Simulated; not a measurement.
# Atomic motion in the optical modes of TiBrO

TiBrO, orthorhombic, space group Pmmn (No. 59). The arrows show how the atoms move in two of the vibrations at the zone centre; half a period later all arrows turn round. Modes computed with PBEsol by linear response (a plane-wave cutoff of 420 eV and 10 × 8 × 4 k-points), at the computed lattice constants.

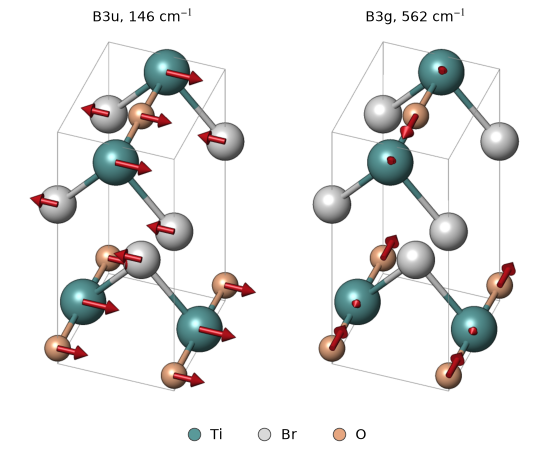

The B3u mode at 146 cm⁻¹: Ti has 45 % of the kinetic energy. The B3g mode at 562 cm⁻¹: the Br atoms stay at rest and the Ti atoms and the O atoms move.

Its layers are held together partly by dispersion forces, which PBEsol leaves out, so spacings and soft modes between them are uncertain.

Run time: 4.9 s on 1 × NVIDIA GB200 with 16 threads of Arm Neoverse V2, shared host (DFPT phonons, PBEsol, TiBrO, 6 atoms, k-mesh 10×8×4, cutoff 420 eV).
